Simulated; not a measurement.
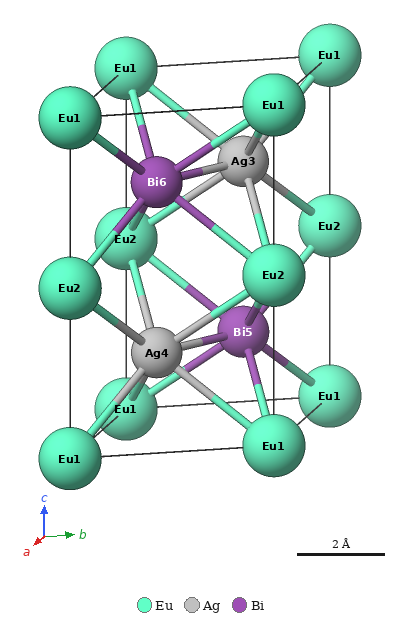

Figure 1. The structure (ball-and-stick view of the cell of the calculation, seen slightly off an axis; atoms are numbered from 1 in the order of the input). An atom can appear more than once, as a periodic image.

**Single-point calculation, with input and output: EuAgBi**

The run: single-point calculation of EuAgBi (P6₃/mmc, 6 atoms in the cell). Method and program: DFT PBE, scalar-relativistic, plane waves, PAW, spin-polarised.

The structure derives from an entry of the Crystallography Open Database. Figures and captions count atoms from 1; the log counts them from 0 in places.

### Input
```yaml
crystal:
  lattice:
    - [4.89320432, 0.0, 0.0]
    - [-2.44660216, 4.23763925, 0.0]
    - [0.0, 0.0, 8.16603966]
  atoms:
    - { symbol: Eu, position: [0.0, 0.0, 0.0], spin: 7.0 }
    - { symbol: Eu, position: [0.0, 0.0, 0.5], spin: 7.0 }
    - { symbol: Ag, position: [0.3333333333, 0.6666666667, 0.75] }
    - { symbol: Ag, position: [0.6666666667, 0.3333333333, 0.25] }
    - { symbol: Bi, position: [0.3333333333, 0.6666666667, 0.25] }
    - { symbol: Bi, position: [0.6666666667, 0.3333333333, 0.75] }
basis:
  ecutwfc: 420
kpoints:
  mp_grid: { grid: [6, 6, 2] }
hamiltonian:
  xc: pbe
scf:
  occupations: { method: gaussian, width: 0.1 }
  lower_state_search: "off"
output:
  forces: true
  stress: true
  eigenvalues: true
  populations: true
  hubbard: { sites: [{ species: Eu, l: f }] }
magnetization:
  spin_polarized: true
```

Run on 8 threads of Arm Neoverse V2, 24 GiB of memory available, shared host.

Launched with:
```bash
dft run input.yaml --threads 8 --pin off --max-ram 14336MiB --backend cpu --events-out ev --progress --plain --runs-dir out
```

### The program's output
```
Eu: projections on atomic orbitals take those of the free atom [Kr 4d10] 4f7 5s2 5p6 5d0 6s2, of charge +0.00 (hamiltonian.pseudopotentials.projection_atoms); the dataset's partial waves leave at most 1.0e-3 of an orbital's norm unspanned inside its sphere
Engine: dft, aarch64-unknown-linux-gnu
Pseudopotentials: kind: paw
Pseudopotential: Eu, paw, valence charge 17, recommended cutoff 420 eV (normal), Eu.paw
Pseudopotential: Ag, paw, valence charge 19, recommended cutoff 420 eV (normal), Ag.paw
Pseudopotential: Bi, paw, valence charge 15, recommended cutoff 420 eV (normal), Bi.paw
Functional definition: PBE
  parameter kappa = 0.804
  parameter beta = 0.06672455060314922
  exchange = pbe_x(kappa = kappa, mu = beta*pi^2/3)
  correlation = pbe_c(beta = beta)
Crystal: 6 atoms, lattice volume = 169.328 Å³
Basis set: ecut = 420 eV, 3333 PW (Γ), exchange–correlation on 72×72×120 points (8 copies of the dense FFT grid, shifted against one another)
Bands: 70, of which v1, the nominal top of the filled ones, is band 51 counted from 1 (50 counted from 0)
Symmetry: 24 space group operations
Space group: P63/mmc (ITA 194), of the structure as read, at distance tolerance 5.5e-5 Å
Magnetic group: BNS 194.263 (UNI 1493), of the structure as read, at distance tolerance 5.5e-5 Å
k-points: 14 of 72
Non-local potential: Eu, projectors of the file, l = 0: 3, l = 1: 2, l = 2: 2, l = 3: 3
Non-local potential: Ag, projectors of the file, l = 0: 3, l = 1: 2, l = 2: 2, l = 3: 1
Non-local potential: Bi, projectors of the file, l = 0: 2, l = 1: 2, l = 2: 2, l = 3: 2
PAW form: soft (Blöchl's): semilocal exchange-correlation on the pseudo side does not see the compensation charge
PAW one-centre angular grid: Eu, 590 points (default); XC on 64 Gauss nodes
PAW one-centre angular grid: Ag, 590 points (default); XC on 64 Gauss nodes
PAW one-centre angular grid: Bi, 590 points (default); XC on 64 Gauss nodes
Initial density: superposition of atomic densities (chi_scale 0.1, normalization cell)
Starting moments: Σ|m| = 14 μB on 2 of 6 sites
Initial wavefunctions: pseudopotential atomic-orbital guess
Functional: x = pbe(κ = 0.804, μ = 0.2195149727645171), c = pbe(β = 0.06672455060314922)
SCF iter   1: F=—  HF=-57508.152131 eV  |F-HF|=—  |Δ(HF+E_count)|=         —  Δρ=2.26e-1 (↑2.26e-1 ↓1.65e-1)  dr2=1.29e1  dr2_m=5.81e1  M=14.261 μB ∫|m|=14.914 μB  β_m=1.00  ethr=3.10e-3  ⟨swp⟩=6.0  Hψ=6416  notcnv=0
preconditioner: auto → Kerker (q_TF=auto, 2.507 Å⁻¹)  [metal: Δε(μ)=0.022 eV  Ē_g=12.548 eV  σ=0.100 eV  W_gap=0.12  n_scr=36 (ndim 8)  ℏωp=25.8 eV  f_vac=0.000  D(μ)=1.38/eV (n_scr^D=2)]
spin=Collinear: Kerker preconditioning applied to the charge; magnetization (m = ρ↑ − ρ↓) channel mixes plain (no charge-response kernel on spin).
SCF iter   2: F=—  HF=-57493.312803 eV  |F-HF|=—  |Δ(HF+E_count)|=    1.48e1  Δρ=4.07e-2 (↑4.07e-2 ↓2.26e-2)  dr2=2.16e0  dr2_m=1.31e0  M=14.051 μB ∫|m|=14.528 μB  β_m=1.00  ethr=3.10e-3  ⟨swp⟩=3.1  Hψ=4689  notcnv=0  defer=176
SCF iter   3: F=—  HF=-57498.419730 eV  |F-HF|=—  |Δ(HF+E_count)|=    5.11e0  Δρ=8.19e-3 (↑8.19e-3 ↓5.83e-3)  dr2=3.38e-1  dr2_m=1.36e-2  M=14.019 μB ∫|m|=14.351 μB  β_m=1.00  ethr=2.11e-3  ⟨swp⟩=3.6  Hψ=4498  notcnv=0  defer=180
SCF iter   4: F=—  HF=-57504.121206 eV  |F-HF|=—  |Δ(HF+E_count)|=    5.70e0  Δρ=5.54e-3 (↑5.54e-3 ↓4.68e-3)  dr2=5.41e-2  dr2_m=2.43e-2  M=13.983 μB ∫|m|=14.267 μB  β_m=0.30  ethr=3.32e-4  ⟨swp⟩=3.3  Hψ=4031  notcnv=0  defer=179
SCF iter   5: F=—  HF=-57507.980837 eV  |F-HF|=—  |Δ(HF+E_count)|=    3.86e0  Δρ=5.34e-3 (↑2.78e-3 ↓5.34e-3)  dr2=1.38e-2  dr2_m=2.36e-2  M=13.991 μB ∫|m|=14.267 μB  β_m=0.30  ethr=5.30e-5  ⟨swp⟩=2.2  Hψ=3803  notcnv=0  defer=183
SCF iter   6: F=—  HF=-57509.361376 eV  |F-HF|=—  |Δ(HF+E_count)|=    1.38e0  Δρ=1.26e-2 (↑1.26e-2 ↓4.65e-3)  dr2=1.24e-1  dr2_m=1.11e-1  M=13.896 μB ∫|m|=14.142 μB  β_m=0.30  ethr=1.35e-5  ⟨swp⟩=3.3  Hψ=3848  notcnv=0  defer=189
SCF iter   7: F=—  HF=-57510.045128 eV  |F-HF|=—  |Δ(HF+E_count)|=   6.84e-1  Δρ=4.02e-3 (↑4.02e-3 ↓3.61e-3)  dr2=5.24e-3  dr2_m=2.13e-2  M=13.959 μB ∫|m|=14.218 μB  β_m=1.00  ethr=1.35e-5  ⟨swp⟩=2.4  Hψ=3616  notcnv=0  defer=188
SCF iter   8: F=—  HF=-57510.480875 eV  |F-HF|=—  |Δ(HF+E_count)|=   4.36e-1  Δρ=1.42e-2 (↑1.42e-2 ↓6.32e-4)  dr2=3.44e-1  dr2_m=7.46e-2  M=13.844 μB ∫|m|=14.083 μB  β_m=0.30  ethr=5.14e-6  ⟨swp⟩=3.4  Hψ=3873  notcnv=0  defer=187
SCF iter   9: F=—  HF=-57510.573225 eV  |F-HF|=—  |Δ(HF+E_count)|=   9.23e-2  Δρ=1.37e-3 (↑6.31e-4 ↓1.37e-3)  dr2=2.46e-3  dr2_m=1.18e-3  M=13.963 μB ∫|m|=14.226 μB  β_m=1.00  ethr=5.14e-6  ⟨swp⟩=2.6  Hψ=3717  notcnv=0  defer=186
SCF iter  10: F=—  HF=-57510.632225 eV  |F-HF|=—  |Δ(HF+E_count)|=   5.90e-2  Δρ=1.12e-3 (↑1.12e-3 ↓3.34e-4)  dr2=9.41e-4  dr2_m=8.03e-4  M=13.980 μB ∫|m|=14.249 μB  β_m=1.00  ethr=2.41e-6  ⟨swp⟩=2.0  Hψ=2932  notcnv=0  defer=186
SCF iter  11: F=—  HF=-57510.668262 eV  |F-HF|=—  |Δ(HF+E_count)|=   3.60e-2  Δρ=1.82e-4 (↑1.82e-4 ↓1.69e-4)  dr2=1.39e-5  dr2_m=4.18e-5  M=13.974 μB ∫|m|=14.241 μB  β_m=1.00  ethr=9.22e-7  ⟨swp⟩=2.1  Hψ=3223  notcnv=0  defer=186
SCF iter  12: F=—  HF=-57510.688851 eV  |F-HF|=—  |Δ(HF+E_count)|=   2.06e-2  Δρ=1.26e-4 (↑1.11e-4 ↓1.26e-4)  dr2=7.30e-5  dr2_m=4.85e-6  M=13.976 μB ∫|m|=14.243 μB  β_m=0.30  ethr=1.37e-8  ⟨swp⟩=3.0  Hψ=4128  notcnv=0  defer=194
Mixer restart at iter 12: flushing history
spin-set hold released at iteration 12 (site moments contracting): the magnetisation degrees of freedom join the quasi-Newton model from the next iteration; the mixer history was flushed
SCF iter  13: F=—  HF=-57510.698874 eV  |F-HF|=—  |Δ(HF+E_count)|=   1.00e-2  Δρ=1.83e-4 (↑1.83e-4 ↓1.74e-4)  dr2=1.80e-4  dr2_m=7.93e-6  M=13.977 μB ∫|m|=14.244 μB  β_m=0.65  ethr=1.37e-8  ⟨swp⟩=3.0  Hψ=3567  notcnv=0  defer=192
SCF iter  14: F=—  HF=-57510.709758 eV  |F-HF|=—  |Δ(HF+E_count)|=   1.09e-2  Δρ=1.96e-3 (↑1.96e-3 ↓1.21e-4)  dr2=5.29e-3  dr2_m=1.64e-3  M=13.961 μB ∫|m|=14.221 μB  β_m=0.42  ethr=1.37e-8  ⟨swp⟩=3.1  Hψ=4582  notcnv=0  defer=192
SCF iter  15: F=—  HF=-57510.709073 eV  |F-HF|=—  |Δ(HF+E_count)|=   6.85e-4  Δρ=5.29e-4 (↑5.29e-4 ↓1.19e-4)  dr2=2.46e-4  dr2_m=1.61e-4  M=13.972 μB ∫|m|=14.236 μB  β_m=0.71  ethr=1.37e-8  ⟨swp⟩=2.6  Hψ=3552  notcnv=0  defer=192
SCF iter  16: F=—  HF=-57510.709074 eV  |F-HF|=—  |Δ(HF+E_count)|=   8.85e-7  Δρ=3.02e-4 (↑3.02e-4 ↓3.66e-5)  dr2=1.09e-4  dr2_m=4.37e-5  M=13.973 μB ∫|m|=14.237 μB  β_m=0.85  ethr=1.37e-8  ⟨swp⟩=2.0  Hψ=2784  notcnv=0  defer=192
SCF iter  17: F=—  HF=-57510.709063 eV  |F-HF|=—  |Δ(HF+E_count)|=   1.09e-5  Δρ=2.35e-5 (↑2.35e-5 ↓3.77e-6)  dr2=1.36e-6  dr2_m=1.63e-7  M=13.975 μB ∫|m|=14.239 μB  β_m=0.75  ethr=1.37e-8  ⟨swp⟩=2.0  Hψ=2805  notcnv=0  defer=192
SCF iter  18: F=-57510.709070 eV  HF=-57510.709070 eV  |F-HF|=6.93e-9  |Δ(HF+E_count)|=   7.49e-6  Δρ=3.29e-6 (↑3.29e-6 ↓1.65e-6)  dr2=3.50e-8  dr2_m=3.39e-9  M=13.975 μB ∫|m|=14.239 μB  ethr=9.80e-11  ⟨swp⟩=11.5  Hψ=10604  notcnv=0
SCF 1 converged in 18 iterations: F = -57510.709070 eV  dr2 = 3.50e-8
  greatest PAW one-centre occupation: 1.000 electrons in one spin orbital (limit 2), on the Ag atom at site 3 (counted from 0), in its partial waves of l = 0
```

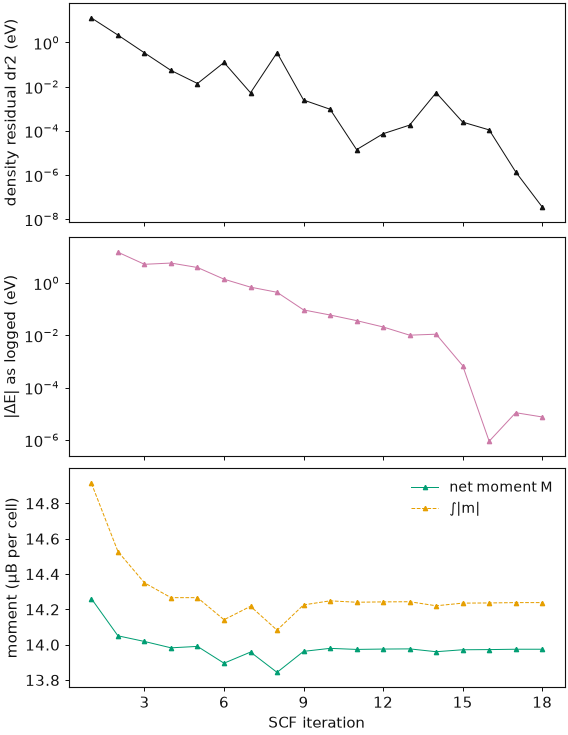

Figure 2. Convergence of the self-consistent field: density residual dr2, size of the energy change and magnetic moment against the SCF iteration. The residual falls unevenly and jumps up by a factor of two or more 5 times on the way down. The net moment goes from 14.3 to 14.0 μB per cell.

```
SCF converged after 18 iterations
Magnetization: 13.9749 μB (57.9875 up, 44.0125 down)
Absolute magnetization: 14.2486 μB (∫|ρ↑−ρ↓|, with the PAW one-centre terms)
Spin contamination: 0.0545 ħ² per cell (⟨S²⟩ above its minimum at these occupations)
Per-site moments (μB) at R_I (Å): [(6.873592470859353, 1.4377807027101306), (6.873592470859358, 1.4377807027101306), (0.0018773511772575023, 1.1653507933413167), (0.0018773511772579763, 1.1653507933413167), (-0.03693280178029305, 1.1653507933413167), (-0.036932801780292866, 1.1653507933413167)]
Free energy (F): -57510.709070 eV
Harris-Foulkes:  -57510.709070 eV  (|F-HF|=6.93e-9)
Internal energy: -57510.700005 eV  (E = F + TS)
E sigma→0 (E₀):  -57510.704538 eV
Entropy (-TS):   -0.009065 eV (-1.511 meV/atom)
Fermi energy:    12.472238 eV
--- Per-component energies (eV) ---
  E_band       = -782.753986
  E_kinetic    = 2367.206007
  E_local      = -12548.325713  (includes V_loc(G=0)·N_el)
  E_nonlocal   = 2223.817327
  E_hartree    = 5090.919495
  E_xc         = -1026.873743
  E_vxc        = -1164.779544  (∫ρ·V_xc dr)
  E_paw        = -41909.117674  (= ΣΔE_a)
  E_vpaw       = -1842.496838  (= ΣTr[D̂ρ^β])
  E_aug_tail   = -0.000265  (compensation charges beyond the density's cutoff)
  E_ewald      = -11708.325440
  E_smearing   = -0.009065  (= −TS)
  E_closure    = -0.000000  (closes the sum)
  Σ components = -57510.709070   (vs F -57510.709070, Δ=0.00e0)
--- Forces (eV/Å), atoms counted from 1 ---
  atom   1  Eu    -0.00000000     0.00000000    -0.00000000
  atom   2  Eu    -0.00000000    -0.00000000     0.00000000
  atom   3  Ag     0.00000000    -0.00000000     0.00000000
  atom   4  Ag    -0.00000000     0.00000000     0.00000000
  atom   5  Bi     0.00000000    -0.00000000     0.00000000
  atom   6  Bi     0.00000000     0.00000000     0.00000000
  max |Σ_I F_I| component: 2.10e-30 eV/Å
--- Stress (GPa, compression-positive) ---
        1.595334       0.000000       0.000000
        0.000000       1.595334       0.000000
        0.000000       0.000000       0.444850
  P = ⅓ Tr σ = 1.2118 GPa (12.118 kbar)
--- Band table (eV; the first three rows and the last of 28) ---
  k-point 0 ↑: bands = ["-80.0004", "-80.0004", "-43.5086", "-43.5086", "-43.5086", "-43.5086", "-43.4279", "-43.4278", "-28.9838", "-28.9775", "-10.0312", "-10.0312", "-10.0254", "-10.0254", "-9.9514", "-9.9514", "-9.9481", "-9.9481", "-9.9262", "-9.9253", "-7.9167", "-7.7449", "-7.7449", "-7.7330", "-7.7255", "-7.7255", "1.0534", "1.5873", "6.8666", "6.8666", "7.0061", "7.0061", "7.5216", "7.5216", "7.6127", "7.6728", "7.6728", "7.9686", "8.4189", "11.2727", "11.2727", "11.7084", "11.7435", "11.8544", "11.8544", "11.8768", "12.1562", "12.1562", "12.1623", "12.1863", "12.2251", "12.2256", "12.2256", "12.2280", "12.2378", "12.2378", "12.8323", "12.8562", "12.9843", "13.2037", "13.2037", "13.4206", "13.4206", "14.4283", "14.4283", "15.7640", "15.7640", "16.3423", "16.3423", "16.8483"]
  k-point 1 ↑: bands = ["-80.0004", "-80.0004", "-43.5086", "-43.5086", "-43.5086", "-43.5086", "-43.4278", "-43.4278", "-28.9807", "-28.9807", "-10.0285", "-10.0285", "-10.0285", "-10.0285", "-9.9496", "-9.9496", "-9.9496", "-9.9496", "-9.9257", "-9.9257", "-7.8263", "-7.8263", "-7.7353", "-7.7353", "-7.7353", "-7.7353", "1.3097", "1.3097", "6.9364", "6.9364", "6.9364", "6.9364", "7.5934", "7.5934", "7.5934", "7.5934", "7.6283", "7.6283", "9.8307", "9.8307", "11.6260", "11.6260", "11.6260", "11.6260", "12.0554", "12.0554", "12.1873", "12.1873", "12.1873", "12.1873", "12.1984", "12.1984", "12.2266", "12.2266", "12.4124", "12.4124", "12.4124", "12.4124", "12.6615", "12.6615", "14.1217", "14.1217", "14.1217", "14.1217", "15.0285", "15.0285", "16.1081", "16.1081", "16.1081", "16.1081"]
  k-point 2 ↑: bands = ["-80.0004", "-80.0004", "-43.5086", "-43.5086", "-43.5086", "-43.5086", "-43.4278", "-43.4278", "-28.9836", "-28.9773", "-10.0312", "-10.0300", "-10.0282", "-10.0251", "-9.9540", "-9.9528", "-9.9475", "-9.9468", "-9.9247", "-9.9242", "-7.9101", "-7.7602", "-7.7488", "-7.7366", "-7.7292", "-7.7262", "1.1949", "1.6073", "6.9402", "6.9517", "6.9647", "7.0839", "7.5134", "7.5208", "7.5371", "7.6404", "7.6652", "7.9556", "8.8786", "10.0540", "10.4379", "11.1081", "11.4478", "11.6162", "12.0967", "12.1619", "12.1754", "12.1836", "12.1941", "12.2166", "12.2171", "12.2258", "12.2346", "12.2358", "12.2374", "12.2456", "12.3873", "12.5657", "12.5761", "13.1649", "13.9376", "14.2327", "14.6442", "14.7007", "15.1355", "15.6380", "15.7721", "15.9096", "16.0243", "17.0195"]
  k-point 13 ↓: bands = ["-80.0012", "-80.0012", "-43.5097", "-43.5097", "-43.5096", "-43.5096", "-43.4286", "-43.4286", "-25.8857", "-25.8857", "-10.0380", "-10.0380", "-10.0350", "-10.0350", "-9.9625", "-9.9625", "-9.9609", "-9.9609", "-9.9328", "-9.9328", "-5.4951", "-5.4951", "-5.4801", "-5.4801", "-5.4796", "-5.4796", "1.7118", "1.7118", "7.2963", "7.2963", "7.4469", "7.4469", "7.4765", "7.4765", "7.5836", "7.5836", "7.7690", "7.7690", "8.5128", "8.5128", "9.4503", "9.4503", "11.4714", "11.4714", "13.4647", "13.4647", "15.5143", "15.5143", "15.6272", "15.6272", "16.0999", "16.0999", "16.6451", "16.6451", "16.8028", "16.8028", "16.8725", "16.8725", "16.8939", "16.8939", "16.9106", "16.9106", "16.9433", "16.9433", "17.0645", "17.0645", "17.0775", "17.0775", "17.9242", "17.9242"]
--- Löwdin populations: 6 sites ---
  site symbol       q [e]    m [muB]
     0     Eu     16.9718     7.0713
     1     Eu     16.9718     7.0713
     2     Ag     18.4639     0.0016
     3     Ag     18.4639     0.0016
     4     Bi     15.4307    -0.0979
     5     Bi     15.4307    -0.0979
  spilling = 0.002621 (of n_electrons = 102.000000)
--- Occupation matrices: 2 shells (Löwdin-built; ε = 2.00e-2, provisional) ---
  Eu0 f_4F: site group D3d (-3m)
  Eu0 f_4F up     Tr n = 6.8717  λ = 0.951 0.981 0.981 0.984 0.989 0.989 0.995  [y(3x2-y2) 0.66 A2u(1.00) | 6× xz2 0.17 Eu(0.67)]
  Eu0 f_4F dn     Tr n = 0.0227  λ = 0.001 0.002 0.003 0.003 0.004 0.005 0.005  [7× z3 0.14 Eu(0.57)]
  Eu1 f_4F: site group D3d (-3m)
  Eu1 f_4F up     Tr n = 6.8717  λ = 0.951 0.981 0.981 0.984 0.989 0.989 0.995  [y(3x2-y2) 0.66 A2u(1.00) | 6× xz2 0.17 Eu(0.67)]
  Eu1 f_4F dn     Tr n = 0.0227  λ = 0.001 0.002 0.003 0.003 0.004 0.005 0.005  [7× z3 0.14 Eu(0.57)]
  Tr n, λ and their labels are of the run-group-symmetrised matrices; stabiliser: 24 of 48 elements of G0×{1,Θ} (closed), max defect 4.2e-15 at τ = 4.2e-3
```

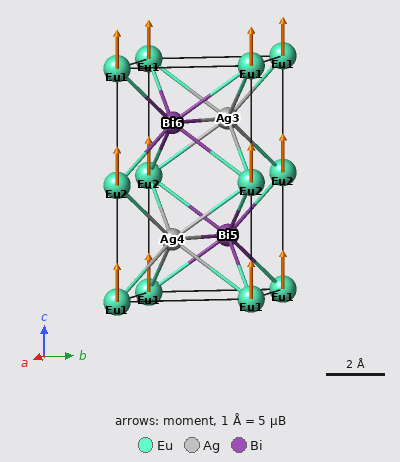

Figure 3. Magnetic moments of the sites as orange arrows (ball-and-stick view of the cell of the calculation, seen at an oblique angle; atoms are numbered from 1 in the order of the input); small moments hardly show. The run is collinear, so the axis drawn is arbitrary. Site moments: Eu1, Eu2 (6.87 μB). They are counted near the atoms and needn't add up to the moment of the cell.

### Results in brief

- outcome: converged
- space group (tolerance 0.01 Å): P6₃/mmc (194)
- electrons treated: 102
- free energy: −57510.7091 eV
- Fermi energy: 12.472 eV
- gap on the k-point mesh: none (metallic)
- net moment of the cell: 13.97 μB
- integrated absolute moment: 14.25 μB
- pressure: 1.21 GPa
- largest force (length of the vector): under 0.001 eV/Å
- wall time: 5.1 s (CPU time 35 s)
- peak memory: 0.96 GiB

### Remarks

The electronic state found may not be the lowest one. Spin–orbit coupling is left out, which matters for Bi.
